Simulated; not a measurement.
Single-point calculation of EuAlSi

EuAlSi (3 atoms in the cell), computed with DFT PBEsol, scalar-relativistic, plane waves, PAW, spin-polarised.

The structure derives from a Materials Project entry. Figures and captions count atoms from 1; the log counts them from 0 in places.

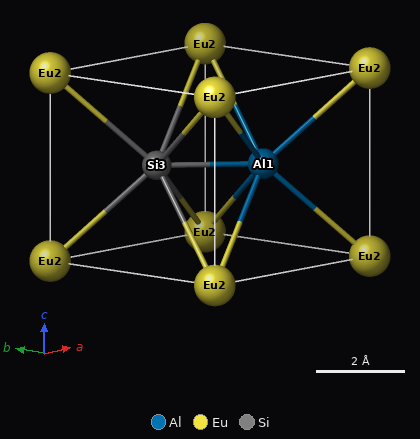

Figure 1. The input geometry (ball-and-stick view of the cell of the calculation, seen at an oblique angle; atoms are numbered from 1 in the order of the input). An atom can appear more than once, as a periodic image.

**The input**
```yaml
crystal:
  lattice:
    - [4.22930405, 0.0, 0.0]
    - [-2.11465202, 3.66268475, 0.0]
    - [0.0, 0.0, 4.50158713]
  atoms:
    - { symbol: Al, position: [0.6666666667, 0.3333333333, 0.5] }
    - { symbol: Eu, position: [0.0, 0.0, 0.0], spin: 7.0 }
    - { symbol: Si, position: [0.3333333333, 0.6666666667, 0.5] }
basis:
  ecutwfc: 420
kpoints:
  mp_grid: { grid: [6, 6, 4] }
hamiltonian:
  xc: pbesol
scf:
  occupations: { method: gaussian, width: 0.1 }
  lower_state_search: "off"
output:
  forces: true
  stress: true
  eigenvalues: true
  populations: true
  hubbard: { sites: [{ species: Eu, l: f }] }
magnetization:
  spin_polarized: true
```

Launched with:
```bash
dft run input.yaml --threads 8 --pin off --max-ram 14336MiB --backend cpu --events-out ev --progress --plain --runs-dir out
```

**Output**
```
Eu: projections on atomic orbitals take those of the free atom [Kr 4d10] 4f7 5s2 5p6 5d0 6s2, of charge +0.00 (hamiltonian.pseudopotentials.projection_atoms); the dataset's partial waves leave at most 1.0e-3 of an orbital's norm unspanned inside its sphere
Engine: dft, x86_64-unknown-linux-gnu
Pseudopotentials: kind: paw
Pseudopotential: Al, paw, valence charge 3, recommended cutoff 420 eV (normal), Al.paw
Pseudopotential: Eu, paw, valence charge 17, recommended cutoff 420 eV (normal), Eu.paw
Pseudopotential: Si, paw, valence charge 4, recommended cutoff 420 eV (normal), Si.paw
Functional definition: PBEsol
  exchange = pbesol_x
  correlation = pbesol_c
Crystal: 3 atoms, lattice volume = 69.732 Å³
Basis set: ecut = 420 eV, 1353 PW (Γ), exchange–correlation on 60×60×64 points (8 copies of the dense FFT grid, shifted against one another)
Bands: 20, of which v1, the nominal top of the filled ones, is band 12 counted from 1 (11 counted from 0)
Symmetry: 12 space group operations
Space group: P-6m2 (ITA 187), of the structure as read, at distance tolerance 4.1e-5 Å
Magnetic group: BNS 187.209 (UNI 1439), of the structure as read, at distance tolerance 4.1e-5 Å
k-points: 21 of 144 (time reversal used)
Non-local potential: Al, projectors of the file, l = 0: 2, l = 1: 2, l = 2: 1
Non-local potential: Eu, projectors of the file, l = 0: 3, l = 1: 2, l = 2: 2, l = 3: 3
Non-local potential: Si, projectors of the file, l = 0: 2, l = 1: 2, l = 2: 2
PAW form: soft (Blöchl's): semilocal exchange-correlation on the pseudo side does not see the compensation charge
PAW frozen core: Al, regenerated for the run's functional, and the local potential with it (the file was generated under x = pbe(κ = 0.804, μ = 0.2195149727645171), c = pbe(β = 0.06672455060314922))
PAW frozen core: Eu, regenerated for the run's functional, and the local potential with it (the file was generated under x = pbe(κ = 0.804, μ = 0.2195149727645171), c = pbe(β = 0.06672455060314922))
PAW frozen core: Si, regenerated for the run's functional, and the local potential with it (the file was generated under x = pbe(κ = 0.804, μ = 0.2195149727645171), c = pbe(β = 0.06672455060314922))
PAW one-centre angular grid: Al, 110 points (default); XC on 64 Gauss nodes
PAW one-centre angular grid: Eu, 590 points (default); XC on 64 Gauss nodes
PAW one-centre angular grid: Si, 110 points (default); XC on 64 Gauss nodes
Initial density: superposition of atomic densities (chi_scale 0.1, normalization cell)
Starting moments: Σ|m| = 7 μB on 1 of 3 sites
Initial wavefunctions: pseudopotential atomic-orbital guess
Functional: x = pbesol(κ = 0.804, μ = 0.12345679012345678), c = pbesol(β = 0.046)
SCF iter   1: F=—  HF=-9810.021313 eV  |F-HF|=—  |Δ(HF+E_count)|=         —  Δρ=2.37e-1 (↑2.37e-1 ↓1.85e-1)  dr2=2.13e0  dr2_m=2.83e1  M=7.481 μB ∫|m|=7.578 μB  β_m=1.00  ethr=3.10e-3  ⟨swp⟩=5.9  Hψ=4495  notcnv=0
preconditioner: auto → Kerker (q_TF=auto, 2.284 Å⁻¹)  [metal: Δε(μ)=0.039 eV  Ē_g=7.462 eV  σ=0.100 eV  W_gap=0.21  n_scr=20 (ndim 8)  ℏωp=19.4 eV  f_vac=0.000  D(μ)=1.58/eV (n_scr^D=8)]
spin=Collinear: Kerker preconditioning applied to the charge; magnetization (m = ρ↑ − ρ↓) channel mixes plain (no charge-response kernel on spin).
SCF iter   2: F=—  HF=-9802.285907 eV  |F-HF|=—  |Δ(HF+E_count)|=    7.74e0  Δρ=2.13e-2 (↑1.12e-2 ↓2.13e-2)  dr2=5.86e-1  dr2_m=6.09e-2  M=6.924 μB ∫|m|=7.029 μB  β_m=0.30  ethr=3.10e-3  ⟨swp⟩=3.1  Hψ=2417  notcnv=0  defer=43
SCF iter   3: F=—  HF=-9807.731175 eV  |F-HF|=—  |Δ(HF+E_count)|=    5.45e0  Δρ=3.87e-2 (↑3.87e-2 ↓9.99e-3)  dr2=7.72e-1  dr2_m=3.08e-1  M=7.257 μB ∫|m|=7.348 μB  β_m=1.00  ethr=2.44e-3  ⟨swp⟩=2.3  Hψ=1629  notcnv=0  defer=44
SCF iter   4: F=—  HF=-9809.132196 eV  |F-HF|=—  |Δ(HF+E_count)|=    1.40e0  Δρ=1.16e-1 (↑1.16e-1 ↓7.83e-3)  dr2=8.82e0  dr2_m=2.15e0  M=6.136 μB ∫|m|=6.201 μB  β_m=0.30  ethr=2.44e-3  ⟨swp⟩=3.4  Hψ=2356  notcnv=0  defer=43
SCF iter   5: F=—  HF=-9810.770999 eV  |F-HF|=—  |Δ(HF+E_count)|=    1.64e0  Δρ=9.55e-3 (↑1.28e-3 ↓9.55e-3)  dr2=5.54e-2  dr2_m=1.53e-2  M=6.892 μB ∫|m|=6.972 μB  β_m=1.00  ethr=2.44e-3  ⟨swp⟩=2.9  Hψ=1975  notcnv=0  defer=39
SCF iter   6: F=—  HF=-9811.314729 eV  |F-HF|=—  |Δ(HF+E_count)|=   5.44e-1  Δρ=1.52e-2 (↑1.52e-2 ↓3.22e-3)  dr2=1.04e-1  dr2_m=5.11e-2  M=7.066 μB ∫|m|=7.139 μB  β_m=1.00  ethr=2.31e-4  ⟨swp⟩=2.1  Hψ=1594  notcnv=0  defer=42
SCF iter   7: F=—  HF=-9811.683194 eV  |F-HF|=—  |Δ(HF+E_count)|=   3.68e-1  Δρ=5.54e-3 (↑5.54e-3 ↓1.68e-3)  dr2=1.28e-2  dr2_m=7.69e-3  M=6.922 μB ∫|m|=7.000 μB  β_m=0.30  ethr=2.31e-4  ⟨swp⟩=2.7  Hψ=1684  notcnv=0  defer=42
SCF iter   8: F=—  HF=-9811.885571 eV  |F-HF|=—  |Δ(HF+E_count)|=   2.02e-1  Δρ=5.70e-3 (↑5.70e-3 ↓1.02e-3)  dr2=1.79e-2  dr2_m=6.62e-3  M=6.916 μB ∫|m|=6.991 μB  β_m=0.30  ethr=5.35e-5  ⟨swp⟩=2.3  Hψ=1341  notcnv=0  defer=41
Mixer restart at iter 8: flushing history
spin-set hold released at iteration 8 (site moments contracting): the magnetisation degrees of freedom join the quasi-Newton model from the next iteration; the mixer history was flushed
SCF iter   9: F=—  HF=-9811.984625 eV  |F-HF|=—  |Δ(HF+E_count)|=   9.91e-2  Δρ=9.12e-3 (↑9.12e-3 ↓1.29e-3)  dr2=6.30e-2  dr2_m=1.14e-2  M=7.048 μB ∫|m|=7.119 μB  β_m=0.65  ethr=5.35e-5  ⟨swp⟩=2.3  Hψ=1410  notcnv=0  defer=43
SCF iter  10: F=—  HF=-9812.089064 eV  |F-HF|=—  |Δ(HF+E_count)|=   1.04e-1  Δρ=2.59e-2 (↑2.59e-2 ↓1.83e-3)  dr2=4.12e-1  dr2_m=1.15e-1  M=6.787 μB ∫|m|=6.849 μB  β_m=0.51  ethr=5.35e-5  ⟨swp⟩=3.0  Hψ=2024  notcnv=0  defer=44
SCF iter  11: F=—  HF=-9812.075383 eV  |F-HF|=—  |Δ(HF+E_count)|=   1.37e-2  Δρ=3.10e-3 (↑3.10e-3 ↓7.06e-4)  dr2=4.53e-3  dr2_m=2.18e-3  M=6.935 μB ∫|m|=7.008 μB  β_m=0.76  ethr=5.35e-5  ⟨swp⟩=2.3  Hψ=1579  notcnv=0  defer=44
SCF iter  12: F=—  HF=-9812.075401 eV  |F-HF|=—  |Δ(HF+E_count)|=   1.85e-5  Δρ=1.56e-3 (↑1.56e-3 ↓1.90e-4)  dr2=1.41e-3  dr2_m=4.52e-4  M=6.938 μB ∫|m|=7.012 μB  β_m=0.81  ethr=1.89e-5  ⟨swp⟩=1.0  Hψ=945  notcnv=0  defer=42
SCF iter  13: F=—  HF=-9812.075310 eV  |F-HF|=—  |Δ(HF+E_count)|=   9.10e-5  Δρ=1.62e-4 (↑1.62e-4 ↓3.07e-5)  dr2=1.17e-5  dr2_m=4.54e-6  M=6.947 μB ∫|m|=7.021 μB  β_m=0.67  ethr=5.89e-6  ⟨swp⟩=1.0  Hψ=797  notcnv=0  defer=42
SCF iter  14: F=—  HF=-9812.075307 eV  |F-HF|=—  |Δ(HF+E_count)|=   3.17e-6  Δρ=5.32e-5 (↑5.32e-5 ↓2.20e-5)  dr2=2.36e-6  dr2_m=5.29e-7  M=6.949 μB ∫|m|=7.022 μB  β_m=0.83  ethr=4.89e-8  ⟨swp⟩=2.5  Hψ=1156  notcnv=0  defer=40
SCF iter  15: F=—  HF=-9812.075307 eV  |F-HF|=—  |Δ(HF+E_count)|=   2.00e-7  Δρ=1.22e-5 (↑1.22e-5 ↓4.63e-6)  dr2=1.84e-7  dr2_m=2.15e-8  M=6.948 μB ∫|m|=7.022 μB  β_m=0.85  ethr=9.83e-9  ⟨swp⟩=1.9  Hψ=1037  notcnv=0  defer=40
SCF iter  16: F=-9812.075307 eV  HF=-9812.075307 eV  |F-HF|=2.05e-8  |Δ(HF+E_count)|=   7.35e-9  Δρ=5.54e-6 (↑5.54e-6 ↓2.26e-6)  dr2=3.19e-8  dr2_m=4.75e-9  M=6.948 μB ∫|m|=7.021 μB  ethr=4.17e-10  ⟨swp⟩=8.4  Hψ=3901  notcnv=0
SCF 1 converged in 16 iterations: F = -9812.075307 eV  dr2 = 3.19e-8
  greatest PAW one-centre occupation: 1.000 electrons in one spin orbital (limit 2), on the Eu atom at site 1 (counted from 0), in its partial waves of l = 0
```

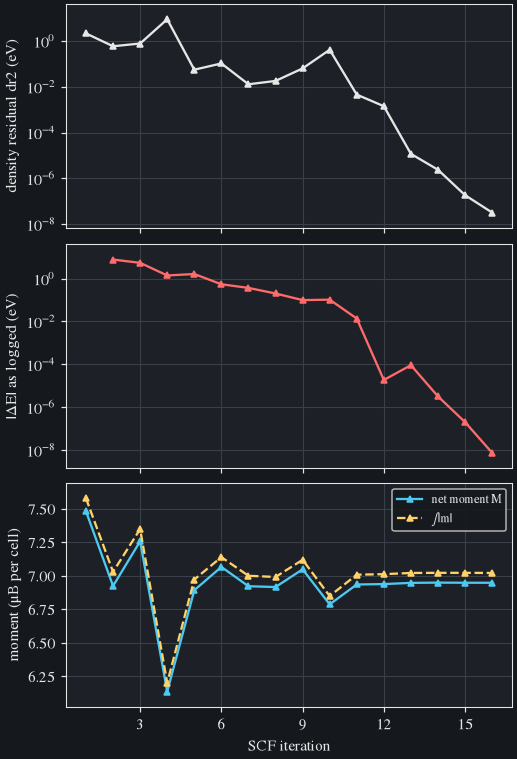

Figure 2. Convergence of the self-consistent field: density residual dr2, size of the energy change and magnetic moment against the SCF iteration. The residual falls unevenly and jumps up by a factor of two or more 3 times on the way down. The net moment goes from 7.5 to 6.9 μB per cell.

```
SCF converged after 16 iterations
Magnetization: 6.9482 μB (15.4741 up, 8.5259 down)
Absolute magnetization: 7.0215 μB (∫|ρ↑−ρ↓|, with the PAW one-centre terms)
Spin contamination: 0.0232 ħ² per cell (⟨S²⟩ above its minimum at these occupations)
Per-site moments (μB) at R_I (Å): [(0.0031963300110286227, 1.0072383059239065), (6.72355747415391, 1.3698732652698093), (-0.020261408462459357, 1.0072383059239065)]
Free energy (F): -9812.075307 eV
Harris-Foulkes:  -9812.075307 eV  (|F-HF|=2.05e-8)
Internal energy: -9812.059310 eV  (E = F + TS)
E sigma→0 (E₀):  -9812.067309 eV
Entropy (-TS):   -0.015997 eV (-5.332 meV/atom)
Fermi energy:    8.931059 eV
--- Per-component energies (eV) ---
  E_band       = -13.269108
  E_kinetic    = 417.462209
  E_local      = -2258.449300  (includes V_loc(G=0)·N_el)
  E_nonlocal   = 502.909119
  E_hartree    = 914.078888
  E_xc         = -271.548553
  E_vxc        = -280.291506  (∫ρ·V_xc dr)
  E_paw        = -7236.187401  (= ΣΔE_a)
  E_vpaw       = -223.066058  (= ΣTr[D̂ρ^β])
  E_aug_tail   = 0.000003  (compensation charges beyond the density's cutoff)
  E_ewald      = -1880.961807
  E_core_change = 0.637531  (= ΣΔE_core)
  E_smearing   = -0.015997  (= −TS)
  E_closure    = -0.000000  (closes the sum)
  Σ components = -9812.075307   (vs F -9812.075307, Δ=0.00e0)
--- Forces (eV/Å), atoms counted from 1 ---
  atom   1  Al     0.00000000     0.00000000     0.00000000
  atom   2  Eu    -0.00000000     0.00000000     0.00000000
  atom   3  Si    -0.00000000     0.00000000    -0.00000000
  max |Σ_I F_I| component: 1.85e-17 eV/Å
--- Stress (GPa, compression-positive) ---
       -2.858917       0.000000       0.000000
        0.000000      -2.858917       0.000000
        0.000000       0.000000      -4.375652
  P = ⅓ Tr σ = -3.3645 GPa (-33.645 kbar)
--- Band table (eV; the first three rows and the last of 42) ---
  k-point 0 ↑: bands = ["-32.1149", "-10.8873", "-10.7423", "-10.7423", "-0.7660", "7.5144", "7.5144", "7.5404", "8.2539", "8.5266", "8.6139", "8.6139", "8.6693", "8.6693", "8.7575", "8.9537", "10.1454", "11.6138", "11.6138", "12.3265"]
  k-point 1 ↑: bands = ["-32.1140", "-10.9370", "-10.7387", "-10.7387", "-0.4123", "5.6843", "7.6689", "7.6689", "8.5313", "8.6376", "8.6446", "8.6446", "8.7576", "8.8022", "8.8022", "10.2161", "10.2161", "10.4025", "10.4690", "11.8713"]
  k-point 2 ↑: bands = ["-32.1131", "-10.9857", "-10.7351", "-10.7351", "0.0208", "4.5820", "7.8184", "7.8184", "8.6003", "8.6385", "8.7230", "8.7230", "8.7578", "8.9895", "8.9895", "9.7573", "9.7573", "10.7114", "10.7114", "10.7922"]
  k-point 20 ↓: bands = ["-29.1015", "-8.7169", "-8.6364", "-8.6351", "1.4107", "3.2509", "5.8840", "7.5441", "8.4129", "11.3551", "12.7752", "12.7905", "13.0770", "13.2155", "13.2245", "13.3510", "13.3635", "13.6658", "14.2569", "14.5848"]
--- Löwdin populations: 3 sites ---
  site symbol       q [e]    m [muB]
     0     Al      2.9261     0.0199
     1     Eu     16.8728     6.9637
     2     Si      4.1338    -0.0464
  spilling = 0.002806 (of n_electrons = 24.000000)
--- Occupation matrices: 1 shell (Löwdin-built; ε = 2.00e-2, provisional) ---
  Eu1 f_4F: site group D3h (-6m2)
  Eu1 f_4F up     Tr n = 6.7413  λ = 0.937 0.957 0.959 0.959 0.974 0.974 0.982  [y(3x2-y2) 1.00 A1'(1.00) | 6× z3 0.17 E''(0.33)]
  Eu1 f_4F dn     Tr n = 0.0228  λ = 0.001 0.002 0.003 0.003 0.003 0.005 0.005  [7× z3 0.14 E''(0.29)]
  Tr n, λ and their labels are of the run-group-symmetrised matrices; stabiliser: 12 of 24 elements of G0×{1,Θ} (closed), max defect 4.6e-15 at τ = 4.2e-3
```

**File populations.tsv**
```
# site	symbol	l	j	q_up	q_dn
# orbitals = lowdin
# n_electrons = 24.000000
# spilling = 0.002806
# projection_atom_Eu: [Kr 4d10] 4f7 5s2 5p6 5d0 6s2
0	Al	0_3S	-	0.392141	0.393872
0	Al	1_3P	-	1.080895	1.059226
1	Eu	0_5S	-	0.965106	0.969728
1	Eu	0_6S	-	0.184213	0.158908
1	Eu	1_5P	-	2.989890	2.984017
1	Eu	2_5D	-	1.037725	0.819029
1	Eu	3_4F	-	6.741320	0.022824
2	Si	0_3S	-	0.555352	0.561767
2	Si	1_3P	-	1.488319	1.528320
```

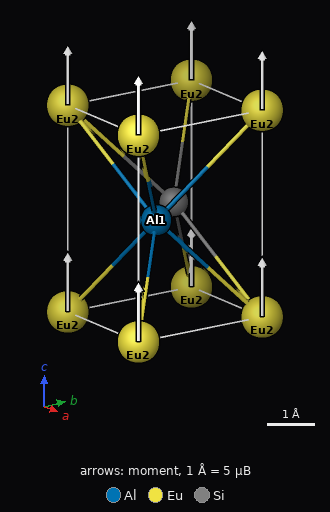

Figure 3. Magnetic moments of the sites as white arrows (ball-and-stick view of the cell of the calculation, seen slightly off an axis; atoms are numbered from 1 in the order of the input); small moments hardly show. The run is collinear, so the axis drawn is arbitrary. Site moments: Eu2 (6.72 μB). They are counted near the atoms and needn't add up to the moment of the cell.

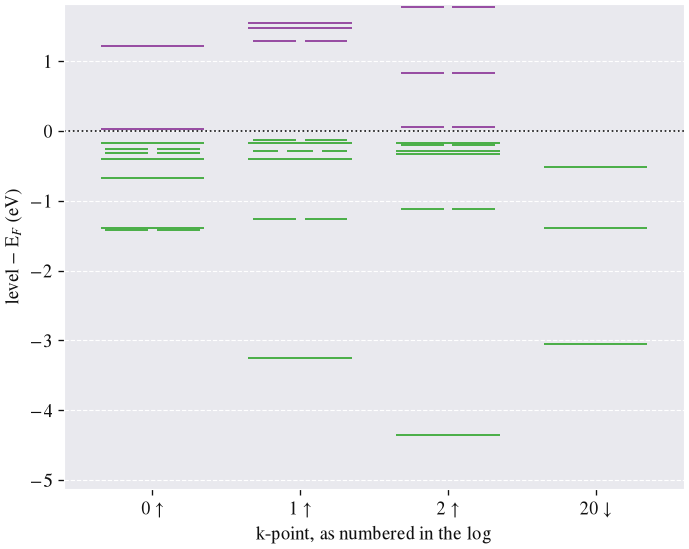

Figure 4. Kohn–Sham levels near the Fermi level (dotted) at the few k-points that the log prints; levels within 0.02 eV of each other stand side by side. The system is metallic on the full mesh.

**Summary**

```json
{"quantity": "outcome", "value": "converged"}
{"quantity": "space group (tolerance 0.01 Å)", "value": "P-6m2 (187)"}
{"quantity": "electrons treated", "value": "24"}
{"quantity": "free energy", "value": "−9812.0753 eV"}
{"quantity": "Fermi energy", "value": "8.931 eV"}
{"quantity": "gap on the k-point mesh", "value": "none (metallic)"}
{"quantity": "net moment of the cell", "value": "6.95 μB"}
{"quantity": "integrated absolute moment", "value": "7.02 μB"}
{"quantity": "pressure", "value": "−3.36 GPa"}
{"quantity": "largest force (length of the vector)", "value": "under 0.001 eV/Å"}
{"quantity": "hardware", "value": "8 threads of Intel Xeon (Granite Rapids), 32 GiB of memory available, shared host"}
{"quantity": "wall time", "value": "1.1 s (CPU time 6 s)"}
{"quantity": "peak memory", "value": "0.48 GiB"}
```

The electronic state found may not be the lowest one.
